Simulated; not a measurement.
# Neighbours in KCrF₃, shell by shell

KCrF₃, cubic, space group Pm3̄m (No. 221); a = 4.043 Å. This is the relaxed structure, by LDA.

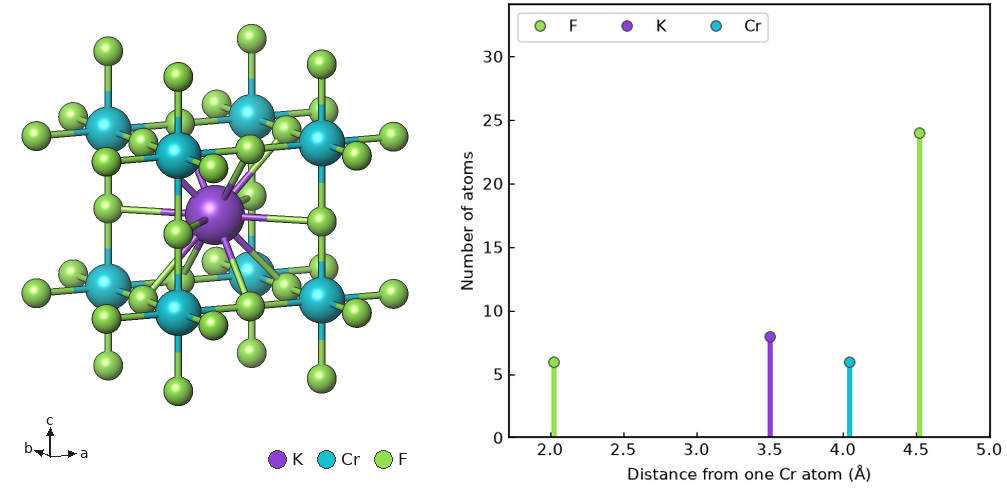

Counting outward from one Cr, the atoms come in shells: 6 F at 2.02 Å, 8 K at 3.50 Å, 6 Cr at 4.04 Å and 24 F at 4.52 Å. A pair distribution function has its peaks at these distances, each broadened by the atoms' motion. The nearest other Cr atoms lie 4.04 Å away, 2.00 times as far as the first shell.

| distance (Å) | element | atoms |
| --- | --- | --- |
| 2.021 | F | 6 |
| 3.501 | K | 8 |
| 4.043 | Cr | 6 |
| 4.520 | F | 24 |

Run time: 45 s on 8 threads of Arm Neoverse V2, shared host (cell relaxation, LDA, spin-polarised, KCrF3, 10 atoms, k-mesh 6×6×6, cutoff 420 eV).
